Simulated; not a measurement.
# MoWSe4: a trial structure relaxed, part 3 of 3

Aim: relax a trial structure of MoWSe4 and see where it ends.

DFT PBE, scalar-relativistic, plane waves, PAW. The steps go on from the part before.

## (4) Final relaxation

The end of the coarse run is made exact in the group found at a tolerance of 0.06 Å and reduced to its primitive cell. The moments had died out, so spin is switched off.

Input file input.yaml:

```yaml
crystal:
  lattice:
    - [3.3202201729, 0.0, 0.0]
    - [-1.6601100864, 2.8753950159, 0.0]
    - [0.0, 0.0, 16.8238141778]
  atoms:
    - { symbol: Mo, position: [0.0, 0.0, 0.0] }
    - { symbol: W, position: [0.0, 0.0, 0.5] }
    - { symbol: Se, position: [0.3333333333, 0.6666666667, 0.0992687291] }
    - { symbol: Se, position: [0.3333333333, 0.6666666667, 0.5998499378] }
    - { symbol: Se, position: [0.3333333333, 0.6666666667, 0.4001500622] }
    - { symbol: Se, position: [0.3333333333, 0.6666666667, 0.9007312709] }
basis:
  ecutwfc: 420
kpoints:
  mp_grid: { grid: [12, 12, 2] }
hamiltonian:
  xc: pbe
scf:
  occupations: { method: gaussian, width: 0.02 }
output:
  forces: true
  stress: true
  eigenvalues: true
  write_density: true
  write_potential: true
  elf: true
  volumetric_format: npy
relax:
  adjacent_minimum: "off"
  f_tol: 0.01
  max_steps: 80
  cell: { stress_tol: 0.05 }
```

Launch:

```
> dft run input.yaml --threads 1 --pin off --max-ram 2560MiB --backend cpu --events-out ev --progress --plain --runs-dir out
```

The log of the run:

```text
Warning: RAYON_NUM_THREADS=1 ignored (pool sized by the plan → 1); use --threads N
Engine: dft, x86_64-unknown-linux-gnu
Pseudopotentials: kind: paw
Pseudopotential: Mo, paw, valence charge 14, recommended cutoff 420 eV (normal), Mo.paw
Pseudopotential: W, paw, valence charge 14, recommended cutoff 420 eV (normal), W.paw
Pseudopotential: Se, paw, valence charge 16, recommended cutoff 420 eV (normal), Se.paw
Functional definition: PBE
  parameter kappa = 0.804
  parameter beta = 0.06672455060314922
  exchange = pbe_x(kappa = kappa, mu = beta*pi^2/3)
  correlation = pbe_c(beta = beta)
Crystal: 6 atoms, lattice volume = 160.616 Å³
Basis set: ecut = 420 eV, 3177 PW (Γ), exchange–correlation on 48×48×240 points (8 copies of the dense FFT grid, shifted against one another)
Bands: 56, of which v1, the nominal top of the filled ones, is band 46 counted from 1 (45 counted from 0)
Symmetry: 12 space group operations
Space group: P-6m2 (ITA 187), of the structure as read, at distance tolerance 5.4e-5 Å
k-points: 38 of 288 (time reversal used)
Non-local potential: Mo, projectors of the file, l = 0: 3, l = 1: 2, l = 2: 2, l = 3: 1
Non-local potential: W, projectors of the file, l = 0: 3, l = 1: 2, l = 2: 2, l = 3: 1
Non-local potential: Se, projectors of the file, l = 0: 2, l = 1: 2, l = 2: 3, l = 3: 1
PAW form: soft (Blöchl's): semilocal exchange-correlation on the pseudo side does not see the compensation charge
PAW one-centre angular grid: Mo, 590 points (default); XC on 64 Gauss nodes
PAW one-centre angular grid: W, 590 points (default); XC on 64 Gauss nodes
PAW one-centre angular grid: Se, 590 points (default); XC on 64 Gauss nodes
Initial density: superposition of atomic densities (neutral atoms: chi_scale 0, normalization atom), corrected by the library's trained network
Initial wavefunctions: pseudopotential atomic-orbital guess
Functional: x = pbe(κ = 0.804, μ = 0.2195149727645171), c = pbe(β = 0.06672455060314922)
SCF iter   1: F=—  HF=-37220.882008 eV  |F-HF|=—  |Δ(HF+E_count)|=         —  Δρ=4.16e-3  dr2=1.08e-2  ethr=1.77e-3  ⟨swp⟩=7.0  Hψ=7791  notcnv=0
preconditioner: auto → Resta (q_TF=auto, 2.486 Å⁻¹)  ε∞=5.3  [insulator: Δε(μ)=1.376 eV  Ē_g=8.517 eV  σ=0.020 eV  W_gap=1.00  n_scr=54 (ndim 8)  ℏωp=17.6 eV  f_vac=0.275  D(μ)=0.00/eV (n_scr^D=0)  ε∞_Penn≈5.3]
SCF iter   2: F=—  HF=-37220.889391 eV  |F-HF|=—  |Δ(HF+E_count)|=   7.38e-3  Δρ=2.38e-3  dr2=3.10e-3  ethr=1.17e-5  ⟨swp⟩=2.0  Hψ=3657  notcnv=0  defer=71
SCF iter   3: F=—  HF=-37220.893190 eV  |F-HF|=—  |Δ(HF+E_count)|=   3.80e-3  Δρ=9.68e-4  dr2=1.84e-3  ethr=3.37e-6  ⟨swp⟩=2.0  Hψ=3003  notcnv=0  defer=71
SCF iter   4: F=—  HF=-37220.893616 eV  |F-HF|=—  |Δ(HF+E_count)|=   4.26e-4  Δρ=1.63e-4  dr2=1.49e-4  ethr=2.00e-6  ⟨swp⟩=2.0  Hψ=2814  notcnv=0  defer=71
SCF iter   5: F=—  HF=-37220.893611 eV  |F-HF|=—  |Δ(HF+E_count)|=   4.64e-6  Δρ=9.10e-5  dr2=5.71e-5  ethr=1.62e-7  ⟨swp⟩=2.0  Hψ=2558  notcnv=0  defer=71
SCF iter   6: F=—  HF=-37220.893476 eV  |F-HF|=—  |Δ(HF+E_count)|=   1.35e-4  Δρ=3.44e-5  dr2=1.79e-5  ethr=6.20e-8  ⟨swp⟩=2.0  Hψ=2589  notcnv=0  defer=71
SCF iter   7: F=—  HF=-37220.893469 eV  |F-HF|=—  |Δ(HF+E_count)|=   7.35e-6  Δρ=1.62e-5  dr2=2.92e-6  ethr=1.94e-8  ⟨swp⟩=2.0  Hψ=3343  notcnv=0  defer=71
SCF iter   8: F=—  HF=-37220.893468 eV  |F-HF|=—  |Δ(HF+E_count)|=   1.51e-6  Δρ=9.68e-6  dr2=4.50e-7  ethr=3.17e-9  ⟨swp⟩=2.1  Hψ=3347  notcnv=0  defer=71
SCF iter   9: F=-37220.893468 eV  HF=-37220.893468 eV  |F-HF|=4.53e-9  |Δ(HF+E_count)|=   1.88e-7  Δρ=3.77e-6  dr2=7.99e-8  ethr=1.09e-10  ⟨swp⟩=13.9  Hψ=15399  notcnv=0
SCF 1 converged in 9 iterations: F = -37220.893468 eV  dr2 = 7.99e-8
relax step   1: F+E_penalty+E_count = -37220.89346778 eV  Δ(F+E_penalty+E_count) = +0.000e0 eV  max|allowed force component| = 2.407e-2 eV/Å  Δτ_max = 0.0000 Å  P = -0.095 GPa  Ω = 160.616 Å³  (9 SCF iters, dr2 threshold 1.00e-7 eV, accepted)
Crystal: 6 atoms, lattice volume = 160.528 Å³
Initial density: handed on by an earlier stage of this run
Initial wavefunctions: those handed on with the density
iter 1 solved again at ethr=4.45e-8 eV; its pass at ethr=3.10e-3 eV (dr2=4.10e-5 eV) is discarded
SCF iter   1: F=—  HF=-37220.893476 eV  |F-HF|=—  |Δ(HF+E_count)|=         —  Δρ=1.54e-4  dr2=4.15e-5  ethr=4.45e-8  ⟨swp⟩=3.0  Hψ=9315  notcnv=0
preconditioner: auto → Resta (q_TF=auto, 2.487 Å⁻¹)  ε∞=5.2  [insulator: Δε(μ)=1.214 eV  Ē_g=8.531 eV  σ=0.020 eV  W_gap=1.00  n_scr=54 (ndim 8)  ℏωp=17.6 eV  f_vac=0.274  D(μ)=0.00/eV (n_scr^D=0)  ε∞_Penn≈5.2]
SCF iter   2: F=—  HF=-37220.893433 eV  |F-HF|=—  |Δ(HF+E_count)|=   4.31e-5  Δρ=7.52e-5  dr2=1.13e-5  ethr=4.45e-8  ⟨swp⟩=2.0  Hψ=2624  notcnv=0
SCF iter   3: F=—  HF=-37220.893431 eV  |F-HF|=—  |Δ(HF+E_count)|=   1.83e-6  Δρ=3.51e-5  dr2=3.10e-6  ethr=1.22e-8  ⟨swp⟩=2.0  Hψ=2652  notcnv=0
SCF iter   4: F=—  HF=-37220.893431 eV  |F-HF|=—  |Δ(HF+E_count)|=   5.00e-7  Δρ=9.12e-6  dr2=2.35e-7  ethr=3.37e-9  ⟨swp⟩=2.0  Hψ=2757  notcnv=0
SCF iter   5: F=—  HF=-37220.893431 eV  |F-HF|=—  |Δ(HF+E_count)|=   1.33e-8  Δρ=5.33e-6  dr2=1.30e-7  ethr=8.52e-11  ⟨swp⟩=10.6  Hψ=14415  notcnv=0
SCF iter   6: F=-37220.893430 eV  HF=-37220.893430 eV  |F-HF|=2.46e-8  |Δ(HF+E_count)|=   1.32e-8  Δρ=2.64e-6  dr2=3.54e-8  ethr=8.52e-11  ⟨swp⟩=9.2  Hψ=12737  notcnv=0
SCF 2 converged in 6 iterations: F = -37220.893430 eV  dr2 = 3.54e-8
relax step   2: F+E_penalty+E_count = -37220.89343046 eV  Δ(F+E_penalty+E_count) = +3.732e-5 eV  max|allowed force component| = 3.741e-2 eV/Å  Δτ_max = 0.0020 Å  P = +0.068 GPa  Ω = 160.528 Å³  energy of the carried Pulay correction = +1.044e-5 eV  (6 SCF iters, dr2 threshold 7.84e-8 eV, rejected (line search))
Crystal: 6 atoms, lattice volume = 160.505 Å³
iter 1 solved again at ethr=2.75e-8 eV; its pass at ethr=3.10e-3 eV (dr2=2.53e-5 eV) is discarded
SCF iter   1: F=—  HF=-37220.893695 eV  |F-HF|=—  |Δ(HF+E_count)|=         —  Δρ=1.07e-4  dr2=2.49e-5  ethr=2.75e-8  ⟨swp⟩=3.0  Hψ=9253  notcnv=0
preconditioner: auto → Resta (q_TF=auto, 2.487 Å⁻¹)  ε∞=5.3  [insulator: Δε(μ)=1.221 eV  Ē_g=8.528 eV  σ=0.020 eV  W_gap=1.00  n_scr=54 (ndim 8)  ℏωp=17.6 eV  f_vac=0.274  D(μ)=0.00/eV (n_scr^D=0)  ε∞_Penn≈5.3]
SCF iter   2: F=—  HF=-37220.893660 eV  |F-HF|=—  |Δ(HF+E_count)|=   3.51e-5  Δρ=5.71e-5  dr2=6.39e-6  ethr=2.70e-8  ⟨swp⟩=2.0  Hψ=2570  notcnv=0
SCF iter   3: F=—  HF=-37220.893558 eV  |F-HF|=—  |Δ(HF+E_count)|=   1.01e-4  Δρ=3.41e-5  dr2=4.94e-6  ethr=6.95e-9  ⟨swp⟩=2.0  Hψ=2914  notcnv=0
SCF iter   4: F=—  HF=-37220.893558 eV  |F-HF|=—  |Δ(HF+E_count)|=   6.29e-7  Δρ=9.17e-6  dr2=1.95e-7  ethr=5.37e-9  ⟨swp⟩=2.0  Hψ=2440  notcnv=0
SCF iter   5: F=—  HF=-37220.893558 eV  |F-HF|=—  |Δ(HF+E_count)|=   2.64e-8  Δρ=3.93e-6  dr2=8.99e-8  ethr=2.12e-10  ⟨swp⟩=2.0  Hψ=2758  notcnv=0
SCF iter   6: F=—  HF=-37220.893558 eV  |F-HF|=—  |Δ(HF+E_count)|=   1.18e-8  Δρ=1.36e-6  dr2=8.36e-9  ethr=9.78e-11  ⟨swp⟩=2.0  Hψ=2528  notcnv=0
SCF iter   7: F=—  HF=-37220.893558 eV  |F-HF|=—  |Δ(HF+E_count)|=  1.46e-11  Δρ=6.85e-7  dr2=2.61e-9  ethr=9.09e-12  ⟨swp⟩=2.0  Hψ=3416  notcnv=0
SCF iter   8: F=—  HF=-37220.893558 eV  |F-HF|=—  |Δ(HF+E_count)|=  3.93e-10  Δρ=2.45e-7  dr2=1.81e-10  ethr=2.84e-12  ⟨swp⟩=2.0  Hψ=3416  notcnv=0
SCF iter   9: F=-37220.893558 eV  HF=-37220.893558 eV  |F-HF|=2.91e-11  |Δ(HF+E_count)|=  1.82e-10  Δρ=8.64e-8  dr2=1.87e-11  ethr=1.00e-12  ⟨swp⟩=7.0  Hψ=10209  notcnv=0
SCF 3 converged in 9 iterations: F = -37220.893558 eV  dr2 = 1.87e-11
relax step   3: F+E_penalty+E_count = -37220.89355777 eV  Δ(F+E_penalty+E_count) = -8.999e-5 eV  max|allowed force component| = 1.224e-4 eV/Å  Δτ_max = 0.0004 Å  P = -0.010 GPa  Ω = 160.505 Å³  energy of the carried Pulay correction = +1.312e-5 eV  (9 SCF iters, accepted)
Initial wavefunctions: pseudopotential atomic-orbital guess (no wavefunctions were taken with the density)
iter 1 solved again at ethr=3.58e-8 eV; its pass at ethr=3.10e-3 eV (dr2=3.29e-5 eV) is discarded
SCF iter   1: F=—  HF=-37220.893676 eV  |F-HF|=—  |Δ(HF+E_count)|=         —  Δρ=1.00e-6  dr2=9.50e-10  ethr=3.58e-8  ⟨swp⟩=4.6  Hψ=15073  notcnv=0
eigensolver tolerance schedule: the retry pair's looser diagonalisation over-reported the residual by 34612.62 of it (diagonalisation noise at 0.66 of the residual, at the tolerance the schedule requests for it); recorded, not acted on — ethr = c·dr2/N_el stays at c = 1.0e-1
SCF iter   2: F=—  HF=-37220.893546 eV  |F-HF|=—  |Δ(HF+E_count)|=   1.30e-4  Δρ=5.07e-7  dr2=1.63e-10  ethr=1.03e-12  ⟨swp⟩=4.8  Hψ=6300  notcnv=0
SCF iter   3: F=-37220.893546 eV  HF=-37220.893546 eV  |F-HF|=3.13e-10  |Δ(HF+E_count)|=  6.55e-10  Δρ=2.65e-7  dr2=3.73e-11  ethr=1.00e-12  ⟨swp⟩=9.3  Hψ=11109  notcnv=0
SCF 4 converged in 3 iterations: F = -37220.893546 eV  dr2 = 3.73e-11
relax step   4: F+E_penalty+E_count = -37220.89354635 eV  Δ(F+E_penalty+E_count) = +1.142e-5 eV  max|allowed force component| = 1.236e-4 eV/Å  Δτ_max = 0.0000 Å  P = -0.010 GPa  Ω = 160.505 Å³  stress off target by 3.50e-2 GPa  SCF on the basis re-selected at this cell (its energy is not comparable with the rows above)  (3 SCF iters)
basis re-selected at this cell: Δ(F+E_penalty+E_count) = +1.142e-5 eV, ΔP = +0.000 GPa vs the last step (what re-selecting the basis moved, of the pressure what is left beyond the Pulay correction that the steps carried, after the strain that the cell walked since its last selection, with what the two solves' SCF thresholds leave and, on support functions, any second-order correction that the steps lacked; it is no measure of the basis error at this ecutwfc). This SCF's stress stands 3.50e-2 GPa from its target on what of the cell is left free (relax.cell.stress_tol is 5.00e-2 GPa) and its largest allowed force component is 1.24e-4 eV/Å (relax.f_tol is 1.00e-2 eV/Å): within both
SCF converged after 3 iterations
Free energy (F): -37220.893546 eV
Harris-Foulkes:  -37220.893546 eV  (|F-HF|=3.13e-10)
Internal energy: -37220.893546 eV  (E = F + TS)
E sigma→0 (E₀):  -37220.893546 eV
Fermi energy:    8.795112 eV
--- Per-component energies (eV) ---
  E_band       = -2046.149118
  E_kinetic    = 1365.629394
  E_local      = -18684.033061  (includes V_loc(G=0)·N_el)
  E_nonlocal   = -2237.817617
  E_hartree    = 8882.997518
  E_xc         = -867.787417
  E_vxc        = -861.253347  (∫ρ·V_xc dr)
  E_paw        = -19409.776608  (= ΣΔE_a)
  E_vpaw       = 605.332425  (= ΣTr[D̂ρ^β])
  E_aug_tail   = -0.002361  (compensation charges beyond the density's cutoff)
  E_ewald      = -6270.103394
  E_smearing   = -0.000000  (= −TS)
  E_closure    = -0.000000  (closes the sum)
  Σ components = -37220.893546   (vs F -37220.893546, Δ=0.00e0)
--- Forces (eV/Å), atoms counted from 1 ---
  atom   1  Mo    -0.00000000    -0.00000000     0.00000000
  atom   2  W      0.00000000    -0.00000000     0.00000000
  atom   3  Se     0.00000000     0.00000000    -0.00009137
  atom   4  Se     0.00000000     0.00000000     0.00012361
  atom   5  Se    -0.00000000     0.00000000    -0.00012361
  atom   6  Se     0.00000000     0.00000000     0.00009137
  max |Σ_I F_I| component: 2.43e-17 eV/Å
--- Stress (GPa, compression-positive) ---
        0.002245       0.000000      -0.000000
        0.000000       0.002245       0.000000
       -0.000000       0.000000      -0.034966
  P = ⅓ Tr σ = -0.0102 GPa (-0.102 kbar)
--- Band table (eV; the first three rows and the last of 38) ---
  k-point 0: bands = ["-65.8178", "-52.8828", "-39.4130", "-39.4130", "-39.4127", "-39.4127", "-39.3721", "-39.3721", "-39.3712", "-39.3712", "-39.3563", "-39.3542", "-39.3401", "-39.3401", "-39.3396", "-39.3396", "-39.3076", "-39.3076", "-39.3065", "-39.3065", "-39.2943", "-39.2923", "-30.0804", "-29.9730", "-29.9730", "-27.0219", "-26.8588", "-26.8588", "-6.5055", "-6.2013", "-5.2771", "-5.2060", "2.0593", "2.5957", "5.8307", "5.8307", "5.8488", "5.8488", "5.9178", "6.2630", "6.8043", "6.8043", "6.9525", "6.9525", "7.6501", "7.9202", "10.7831", "10.7831", "11.0171", "11.0171", "11.0825", "11.0825", "11.2456", "11.2456", "12.4336", "13.4653"]
  k-point 1: bands = ["-65.8178", "-52.8828", "-39.4130", "-39.4130", "-39.4127", "-39.4127", "-39.3721", "-39.3721", "-39.3712", "-39.3712", "-39.3563", "-39.3542", "-39.3401", "-39.3401", "-39.3396", "-39.3396", "-39.3076", "-39.3076", "-39.3065", "-39.3065", "-39.2943", "-39.2923", "-30.0804", "-29.9730", "-29.9730", "-27.0219", "-26.8588", "-26.8588", "-6.5055", "-6.2013", "-5.2768", "-5.2064", "2.0612", "2.5924", "5.8307", "5.8307", "5.8488", "5.8488", "6.0288", "6.1305", "6.8043", "6.8043", "6.9525", "6.9525", "7.7185", "7.8755", "10.7831", "10.7831", "11.0170", "11.0170", "11.0826", "11.0826", "11.2455", "11.2455", "12.6101", "12.9723"]
  k-point 2: bands = ["-65.8172", "-52.8814", "-39.4130", "-39.4128", "-39.4127", "-39.4125", "-39.3721", "-39.3721", "-39.3713", "-39.3712", "-39.3561", "-39.3540", "-39.3401", "-39.3398", "-39.3396", "-39.3393", "-39.3076", "-39.3076", "-39.3066", "-39.3065", "-39.2942", "-39.2921", "-30.0775", "-29.9873", "-29.9763", "-27.0183", "-26.8751", "-26.8625", "-6.4050", "-6.1092", "-5.2265", "-5.1556", "2.1897", "2.7102", "5.5392", "5.5881", "5.7035", "5.9237", "5.9273", "5.9464", "6.6513", "6.7806", "6.9294", "7.0350", "7.6310", "7.8725", "10.5166", "10.5933", "10.8394", "10.8538", "10.8758", "10.9255", "11.1152", "11.2597", "12.8862", "13.8250"]
  k-point 37: bands = ["-65.8077", "-52.8593", "-39.4112", "-39.4105", "-39.4104", "-39.4102", "-39.3735", "-39.3728", "-39.3722", "-39.3717", "-39.3542", "-39.3520", "-39.3385", "-39.3374", "-39.3373", "-39.3372", "-39.3093", "-39.3084", "-39.3075", "-39.3075", "-39.2924", "-39.2900", "-30.1309", "-30.1070", "-30.0314", "-27.0404", "-27.0097", "-26.9623", "-4.3176", "-4.2356", "-4.1906", "-4.1279", "2.8927", "2.9882", "2.9915", "3.4873", "3.8832", "4.0318", "4.4603", "4.5730", "4.9311", "5.0477", "5.8519", "5.8533", "7.9575", "8.1844", "9.4057", "9.7357", "10.5406", "10.9962", "11.0062", "11.6247", "12.2862", "13.0287", "13.9264", "14.4881"]
--- Relaxed structure (3 steps of the walk, 2 accepted, 1 SCFs on fresh bases) ---
  F+E_penalty+E_count = -37220.89354635 eV   max|allowed force component| = 1.236e-4 eV/Å   (the final SCF, on the basis selected at the relaxed cell)
  cell:  # Å, volume = 160.5050 Å³
    - [3.320085119555197, -2.886637334045142e-11, 3.995430478824816e-20]
    - [-1.6600425597525994, 2.875278056275929, -1.9977152393823643e-20]
    - [2.0245157379797251e-19, -2.1856138032064018e-33, 16.813557373659865]
  atoms:
    - { symbol: Mo, position: [6.162975813852311e-33, -2.8783559898885975e-17, 1.3425936010349818e-22] }
    - { symbol: W, position: [7.00557017270857e-33, -2.8783559898885975e-17, 0.5] }
    - { symbol: Se, position: [0.33333333333333326, 0.6666666666666665, 0.0992651298263486] }
    - { symbol: Se, position: [0.33333333333333326, 0.6666666666666665, 0.599828621757916] }
    - { symbol: Se, position: [0.33333333333333326, 0.6666666666666665, 0.40017137824208393] }
    - { symbol: Se, position: [0.33333333333333326, 0.6666666666666665, 0.9007348701736516] }
```

Run time: 2.5 min. Hardware: 1 thread of Intel Xeon at 2.70GHz, shared host; peak memory 0.61 GiB.

The steps of the relaxation:

| step | energy from step 1 (eV/cell) | largest force component (eV/Å) | pressure (GPa) | volume (Å³) |
| --- | --- | --- | --- | --- |
| 1 | 0.0000 | 0.0241 | -0.10 | 160.62 |
| 2 | 0.0000 | 0.0374 | 0.07 | 160.53 |
| 3 | -0.0001 | 0.0001 | -0.01 | 160.51 |
| 4 | -0.0001 | 0.0001 | -0.01 | 160.51 |

Step 1 is the start. Step 4 repeats the geometry before it on a plane-wave basis chosen anew for that cell, so its energy need not be comparable with the rows above. Step 2 was tried and not accepted.

|  | before | after | change |
| --- | --- | --- | --- |
| a (Å) | 3.320 | 3.320 | 0.0 % |
| b (Å) | 3.320 | 3.320 | 0.0 % |
| c (Å) | 16.824 | 16.814 | -0.1 % |
| volume (Å³/atom) | 26.77 | 26.75 | -0.1 % |
| shortest distance (Å) | 2.542 | 2.542 | 0.0 % |
| space group (0.01 Å) | P-6m2 | P-6m2 | same |

Forces and stress were held to the start's 12 operations: a distortion of lower symmetry was not tested.

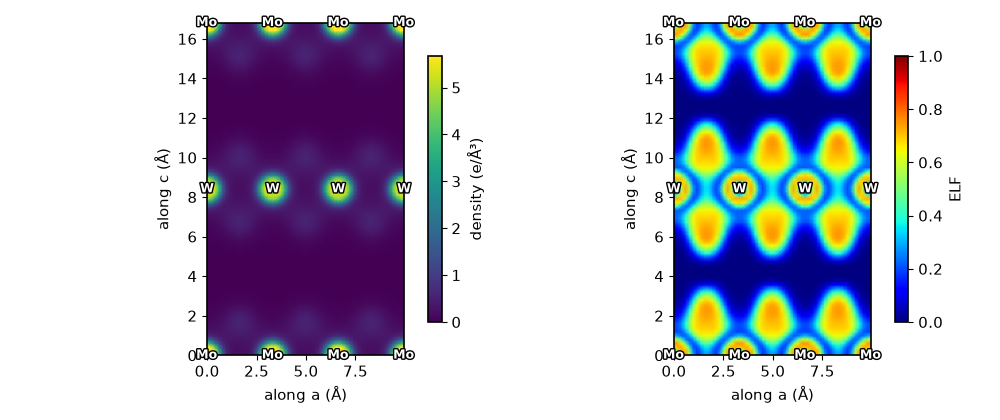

Density (left) and ELF (right) in a lattice plane of the grid's cell (edges 3.32 and 16.81 Å, at 1.000 of the third edge), which holds Mo and W. Only atoms in the plane are labelled; the density scale stops at 5.67 e/Å³. Both are smooth fields of the valence electrons: close to the nuclei they are not physical.

Outside the cores ELF peaks at 0.90 beside Se, off the lines to its neighbours, 1.0 Å from Se; 0.79 on the Se–W line, 0.8 Å from Se; 0.79 on the Se–Mo line, 0.9 Å from Se.

## (5) Summary of results

What follows sums up all 3 parts. Changes of volume or cell count from the first structure of part 1.

| quantity | value |
| --- | --- |
| symmetry at the end (tolerance 0.02 Å) | space group P-6m2 (No. 187) |
| conventional cell | a = 3.320 Å, b = 3.320 Å, c = 16.814 Å, α = 90.00°, β = 90.00°, γ = 120.00° |
| volume | 26.75 Å³/atom |
| energy over the elements | -0.62 eV/atom |
| gap on the mesh | 1.22 eV |

In words: The space group P-6m2 (No. 187) is kept, and the volume per atom grows by 8.2 % from the first guess. It lies below the elements, which doesn't yet make it stable: competing phases were not computed in this session. No finished test with a distortion of lower symmetry is shown, so the end may be a saddle point. These runs have no spin-orbit coupling; with W it would split and shift bands. Layers here are held mostly by dispersion, which this level lacks, so their spacing and the stiffness across them are unreliable there. Where forces pass 15 eV/Å atoms stand far too close, the PAW spheres overlap strongly and those numbers are rough. Other magnetic orders were not searched.
